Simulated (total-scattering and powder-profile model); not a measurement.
# Distances between atoms in Bi: the function G(r)

Bismuth in the trigonal space group R3̄m; a = 4.535 Å and c = 11.814 Å. The reduced pair distribution function G(r) below was computed from this structure for neutrons, with data up to Q = 25 Å⁻¹.

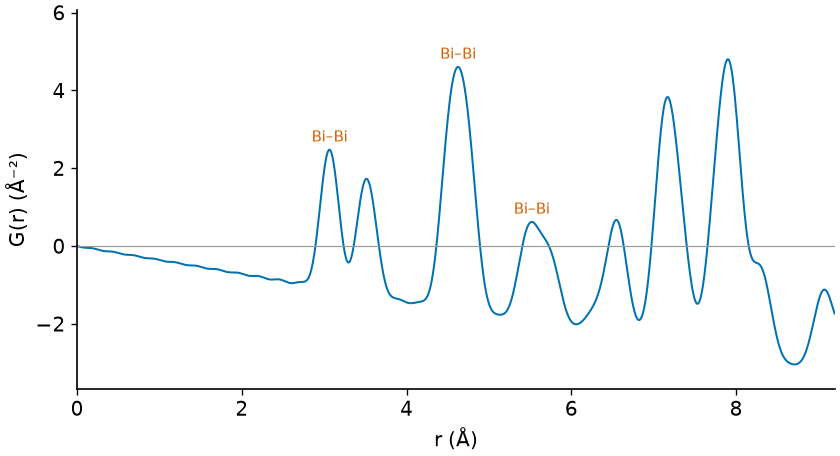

The first peak, at 3.06 Å, comes from Bi–Bi pairs: in the structure Bi has three Bi neighbours at 3.06 Å. Next come Bi–Bi pairs at 3.52 Å. Below the first distance there are no pairs, so G(r) falls along −4πρ₀r, here with ρ₀ = 0.029 atoms/Å³; the ripples on that line and between the peaks come from the cut at Q = 25 Å⁻¹.

```
 pair  distance (Å)  neighbours per first atom
Bi–Bi          3.06                          3
Bi–Bi          3.52                          3
Bi–Bi          4.54                          6
Bi–Bi          4.73                          6
Bi–Bi  5.47 to 5.53                          4
Bi–Bi          5.74                          3
```
